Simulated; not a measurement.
# BN (P6_3mc): the host for defect calculations, part 2 of 5

Aim: the runs on the perfect crystal BN (P6_3mc) that a defect calculation needs first.

Plane-wave PAW DFT, r2SCAN; relaxation of the host's cell and atoms; PAW set soft_1 (the session's first sound run).

So far. Step 3 (Dielectric tensors of the host): The principal values of the electronic dielectric tensor are 4.59, 4.59 and 4.76. The principal values of the static dielectric tensor are 6.67, 6.67 and 7.23.

## Step 5: Self-consistent run

This step: plane-wave PAW DFT, r2SCAN; single point of the defect-free supercell, a test of its k-points; PAW set soft_1.

System of this step: BN (P6_3mc). The cell holds 128 atoms: 64 B and 64 N. Its edges and angles: a = 12.182 Å, b = 12.182 Å, c = 9.832 Å, α = 126.2°, β = 126.2°, γ = 92.6°.

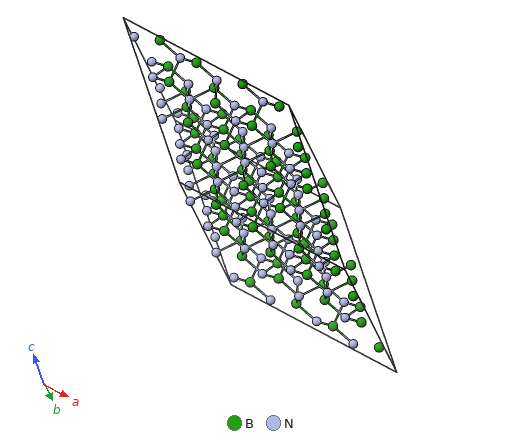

The cell of this step (boron green, nitrogen light blue). Bonds to atoms that aren't drawn are left out. Some periodic images of atoms are drawn too.

Contents of pristine.sampling/input.yaml:

```yaml
crystal:
  lattice:
    - [-7.6299576399, 4.4051580973, 8.4137571888]
    - [7.6299576399, -4.4051580973, 8.4137571888]
    - [2.5433192133, 4.4051580973, -8.4137571888]
  atoms:
    - { symbol: B, position: [0.1668411365, 0.0835078032, 0.25] }
    - { symbol: B, position: [0.1668411365, 0.3335078032, 0.0] }
    - { symbol: B, position: [0.4168411365, 0.0835078032, 0.0] }
    - { symbol: B, position: [0.4168411365, 0.3335078032, 0.25] }
    - { symbol: B, position: [0.2085078032, 0.0418411365, 0.0] }
    - { symbol: B, position: [0.2085078032, 0.2918411365, 0.25] }
    - { symbol: B, position: [0.4585078032, 0.0418411365, 0.25] }
    - { symbol: B, position: [0.4585078032, 0.2918411365, 0.0] }
    - { symbol: "N", position: [0.0104921968, 0.1771588635, 0.0] }
    - { symbol: "N", position: [0.0104921968, 0.4271588635, 0.25] }
    - { symbol: "N", position: [0.2604921968, 0.1771588635, 0.25] }
    - { symbol: "N", position: [0.2604921968, 0.4271588635, 0.0] }
    - { symbol: "N", position: [0.0521588635, 0.1354921968, 0.25] }
    - { symbol: "N", position: [0.0521588635, 0.3854921968, 0.0] }
    - { symbol: "N", position: [0.3021588635, 0.1354921968, 0.0] }
    - { symbol: "N", position: [0.3021588635, 0.3854921968, 0.25] }
    - { symbol: B, position: [0.1668411365, 0.0835078032, 0.75] }
    - { symbol: B, position: [0.1668411365, 0.3335078032, 0.5] }
    - { symbol: B, position: [0.4168411365, 0.0835078032, 0.5] }
    - { symbol: B, position: [0.4168411365, 0.3335078032, 0.75] }
    - { symbol: B, position: [0.2085078032, 0.0418411365, 0.5] }
    - { symbol: B, position: [0.2085078032, 0.2918411365, 0.75] }
    - { symbol: B, position: [0.4585078032, 0.0418411365, 0.75] }
    - { symbol: B, position: [0.4585078032, 0.2918411365, 0.5] }
    - { symbol: "N", position: [0.0104921968, 0.1771588635, 0.5] }
    - { symbol: "N", position: [0.0104921968, 0.4271588635, 0.75] }
    - { symbol: "N", position: [0.2604921968, 0.1771588635, 0.75] }
    - { symbol: "N", position: [0.2604921968, 0.4271588635, 0.5] }
    - { symbol: "N", position: [0.0521588635, 0.1354921968, 0.75] }
    - { symbol: "N", position: [0.0521588635, 0.3854921968, 0.5] }
    - { symbol: "N", position: [0.3021588635, 0.1354921968, 0.5] }
    - { symbol: "N", position: [0.3021588635, 0.3854921968, 0.75] }
    - { symbol: B, position: [0.1668411365, 0.5835078032, 0.25] }
    - { symbol: B, position: [0.1668411365, 0.8335078032, 0.0] }
    - { symbol: B, position: [0.4168411365, 0.5835078032, 0.0] }
    - { symbol: B, position: [0.4168411365, 0.8335078032, 0.25] }
    - { symbol: B, position: [0.2085078032, 0.5418411365, 0.0] }
    - { symbol: B, position: [0.2085078032, 0.7918411365, 0.25] }
    - { symbol: B, position: [0.4585078032, 0.5418411365, 0.25] }
    - { symbol: B, position: [0.4585078032, 0.7918411365, 0.0] }
    - { symbol: "N", position: [0.0104921968, 0.6771588635, 0.0] }
    - { symbol: "N", position: [0.0104921968, 0.9271588635, 0.25] }
    - { symbol: "N", position: [0.2604921968, 0.6771588635, 0.25] }
    - { symbol: "N", position: [0.2604921968, 0.9271588635, 0.0] }
    - { symbol: "N", position: [0.0521588635, 0.6354921968, 0.25] }
    - { symbol: "N", position: [0.0521588635, 0.8854921968, 0.0] }
    - { symbol: "N", position: [0.3021588635, 0.6354921968, 0.0] }
    - { symbol: "N", position: [0.3021588635, 0.8854921968, 0.25] }
    - { symbol: B, position: [0.1668411365, 0.5835078032, 0.75] }
    - { symbol: B, position: [0.1668411365, 0.8335078032, 0.5] }
    - { symbol: B, position: [0.4168411365, 0.5835078032, 0.5] }
    - { symbol: B, position: [0.4168411365, 0.8335078032, 0.75] }
    - { symbol: B, position: [0.2085078032, 0.5418411365, 0.5] }
    - { symbol: B, position: [0.2085078032, 0.7918411365, 0.75] }
    - { symbol: B, position: [0.4585078032, 0.5418411365, 0.75] }
    - { symbol: B, position: [0.4585078032, 0.7918411365, 0.5] }
    - { symbol: "N", position: [0.0104921968, 0.6771588635, 0.5] }
    - { symbol: "N", position: [0.0104921968, 0.9271588635, 0.75] }
    - { symbol: "N", position: [0.2604921968, 0.6771588635, 0.75] }
    - { symbol: "N", position: [0.2604921968, 0.9271588635, 0.5] }
    - { symbol: "N", position: [0.0521588635, 0.6354921968, 0.75] }
    - { symbol: "N", position: [0.0521588635, 0.8854921968, 0.5] }
    - { symbol: "N", position: [0.3021588635, 0.6354921968, 0.5] }
    - { symbol: "N", position: [0.3021588635, 0.8854921968, 0.75] }
    - { symbol: B, position: [0.6668411365, 0.0835078032, 0.25] }
    - { symbol: B, position: [0.6668411365, 0.3335078032, 0.0] }
    - { symbol: B, position: [0.9168411365, 0.0835078032, 0.0] }
    - { symbol: B, position: [0.9168411365, 0.3335078032, 0.25] }
    - { symbol: B, position: [0.7085078032, 0.0418411365, 0.0] }
    - { symbol: B, position: [0.7085078032, 0.2918411365, 0.25] }
    - { symbol: B, position: [0.9585078032, 0.0418411365, 0.25] }
    - { symbol: B, position: [0.9585078032, 0.2918411365, 0.0] }
    - { symbol: "N", position: [0.5104921968, 0.1771588635, 0.0] }
    - { symbol: "N", position: [0.5104921968, 0.4271588635, 0.25] }
    - { symbol: "N", position: [0.7604921968, 0.1771588635, 0.25] }
    - { symbol: "N", position: [0.7604921968, 0.4271588635, 0.0] }
    - { symbol: "N", position: [0.5521588635, 0.1354921968, 0.25] }
    - { symbol: "N", position: [0.5521588635, 0.3854921968, 0.0] }
    - { symbol: "N", position: [0.8021588635, 0.1354921968, 0.0] }
    - { symbol: "N", position: [0.8021588635, 0.3854921968, 0.25] }
    - { symbol: B, position: [0.6668411365, 0.0835078032, 0.75] }
    - { symbol: B, position: [0.6668411365, 0.3335078032, 0.5] }
    - { symbol: B, position: [0.9168411365, 0.0835078032, 0.5] }
    - { symbol: B, position: [0.9168411365, 0.3335078032, 0.75] }
    - { symbol: B, position: [0.7085078032, 0.0418411365, 0.5] }
    - { symbol: B, position: [0.7085078032, 0.2918411365, 0.75] }
    - { symbol: B, position: [0.9585078032, 0.0418411365, 0.75] }
    - { symbol: B, position: [0.9585078032, 0.2918411365, 0.5] }
    - { symbol: "N", position: [0.5104921968, 0.1771588635, 0.5] }
    - { symbol: "N", position: [0.5104921968, 0.4271588635, 0.75] }
    - { symbol: "N", position: [0.7604921968, 0.1771588635, 0.75] }
    - { symbol: "N", position: [0.7604921968, 0.4271588635, 0.5] }
    - { symbol: "N", position: [0.5521588635, 0.1354921968, 0.75] }
    - { symbol: "N", position: [0.5521588635, 0.3854921968, 0.5] }
    - { symbol: "N", position: [0.8021588635, 0.1354921968, 0.5] }
    - { symbol: "N", position: [0.8021588635, 0.3854921968, 0.75] }
    - { symbol: B, position: [0.6668411365, 0.5835078032, 0.25] }
    - { symbol: B, position: [0.6668411365, 0.8335078032, 0.0] }
    - { symbol: B, position: [0.9168411365, 0.5835078032, 0.0] }
    - { symbol: B, position: [0.9168411365, 0.8335078032, 0.25] }
    - { symbol: B, position: [0.7085078032, 0.5418411365, 0.0] }
    - { symbol: B, position: [0.7085078032, 0.7918411365, 0.25] }
    - { symbol: B, position: [0.9585078032, 0.5418411365, 0.25] }
    - { symbol: B, position: [0.9585078032, 0.7918411365, 0.0] }
    - { symbol: "N", position: [0.5104921968, 0.6771588635, 0.0] }
    - { symbol: "N", position: [0.5104921968, 0.9271588635, 0.25] }
    - { symbol: "N", position: [0.7604921968, 0.6771588635, 0.25] }
    - { symbol: "N", position: [0.7604921968, 0.9271588635, 0.0] }
    - { symbol: "N", position: [0.5521588635, 0.6354921968, 0.25] }
    - { symbol: "N", position: [0.5521588635, 0.8854921968, 0.0] }
    - { symbol: "N", position: [0.8021588635, 0.6354921968, 0.0] }
    - { symbol: "N", position: [0.8021588635, 0.8854921968, 0.25] }
    - { symbol: B, position: [0.6668411365, 0.5835078032, 0.75] }
    - { symbol: B, position: [0.6668411365, 0.8335078032, 0.5] }
    - { symbol: B, position: [0.9168411365, 0.5835078032, 0.5] }
    - { symbol: B, position: [0.9168411365, 0.8335078032, 0.75] }
    - { symbol: B, position: [0.7085078032, 0.5418411365, 0.5] }
    - { symbol: B, position: [0.7085078032, 0.7918411365, 0.75] }
    - { symbol: B, position: [0.9585078032, 0.5418411365, 0.75] }
    - { symbol: B, position: [0.9585078032, 0.7918411365, 0.5] }
    - { symbol: "N", position: [0.5104921968, 0.6771588635, 0.5] }
    - { symbol: "N", position: [0.5104921968, 0.9271588635, 0.75] }
    - { symbol: "N", position: [0.7604921968, 0.6771588635, 0.75] }
    - { symbol: "N", position: [0.7604921968, 0.9271588635, 0.5] }
    - { symbol: "N", position: [0.5521588635, 0.6354921968, 0.75] }
    - { symbol: "N", position: [0.5521588635, 0.8854921968, 0.5] }
    - { symbol: "N", position: [0.8021588635, 0.6354921968, 0.5] }
    - { symbol: "N", position: [0.8021588635, 0.8854921968, 0.75] }
basis:
  ecutwfc: 500
  xc_grid: 2
hamiltonian:
  xc: r2scan
  pseudopotentials: { kind: paw, paw: { folder: soft_1 } }
kpoints:
  mp_grid: { grid: [1, 1, 1], shift: [0.25, 0.25, 0.25] }
scf:
  occupations: { method: fermi_dirac, width: 0.01 }
  max_iter: 80
```

Run with:

```console
$ dft run input.yaml --threads 8 --pin off --max-ram 22609MiB --backend cpu --events-out ev --progress --plain --runs-dir out
```

Numbers of over 12 decimals in the logs are rounded to 6 here.

The log of the run:

```text
[...]
Crystal: 128 atoms, lattice volume = 754.123 Å³
Basis set: ecut = 500 eV, 19137 PW (Γ), exchange–correlation on 180×180×144 points (8 copies of the dense FFT grid, shifted against one another)
Bands: 384, of which v1, the nominal top of the filled ones, is band 256 counted from 1 (255 counted from 0)
Symmetry: 128 space group operations
[...]
k-points: 1
[...]
SCF iter   1: F=—  HF=-34831.246640 eV  |F-HF|=—  |Δ(HF+E_count)|=         —  Δρ=1.45e-1  dr2=1.29e2  dr2_τ=3.14e1  ethr=3.10e-3  ⟨swp⟩=6.0  Hψ=1668  notcnv=0  defer=32
[...]
SCF iter   3: F=—  HF=-34814.922169 eV  |F-HF|=—  |Δ(HF+E_count)|=    3.62e0  Δρ=2.41e-2  dr2=3.12e0  dr2_τ=2.21e-1  ethr=3.10e-3  ⟨swp⟩=3.0  Hψ=430  notcnv=0  defer=35
automatic band count: iteration 3 solves 297 bands in place of 384: the levels show a gap, and the empty bands left out lie too high to hold charge; the band table lists the bands solved (type scf.n_extra_bands for more)
SCF iter   4: F=—  HF=-34814.979765 eV  |F-HF|=—  |Δ(HF+E_count)|=   5.76e-2  Δρ=2.40e-3  dr2=1.30e-2  dr2_τ=3.31e-3  ethr=6.10e-4  ⟨swp⟩=3.0  Hψ=524  notcnv=0  defer=35
[...]
SCF iter   7: F=-34814.993582 eV  HF=-34814.993582 eV  |F-HF|=1.91e-8  |Δ(HF+E_count)|=   4.46e-6  Δρ=3.46e-6  dr2=5.25e-8  dr2_τ=3.88e-9  ethr=1.47e-10  ⟨swp⟩=3.0  Hψ=735  notcnv=0
SCF 1 converged in 7 iterations: F = -34814.993582 eV  dr2 = 5.25e-8
[...]
SCF converged after 7 iterations
Free energy (F): -34814.993582 eV
[...]
Internal energy: -34814.993582 eV  (E = F + TS)
E sigma→0 (E₀):  -34814.993582 eV
Fermi energy:    14.190862 eV
[...]
```

Wall time 15 s (8 threads of Arm Neoverse V2, shared host); peak memory 2.4 GiB; 84 s of CPU time.

Numbers from this step:

- energy over dense mesh: -0.006622 eV/atom

(Part 2 of 5 ends here.)

[Logs are printed without paths, hosts, clocks, repeated set-up lines and the standing remarks that a program may print on its own settings, such as how far it seeks lower states.]

[Hosts, paths, dates, database ids (printed as entryN), source tags and the programs' standing remarks are cut or masked in the printed files.]

[Runs of the host that timed out are not shown.]

[For some hosts the program warned that the k-mesh of the response run may be too coarse for force constants and the static dielectric constant; such warnings are not always shown.]
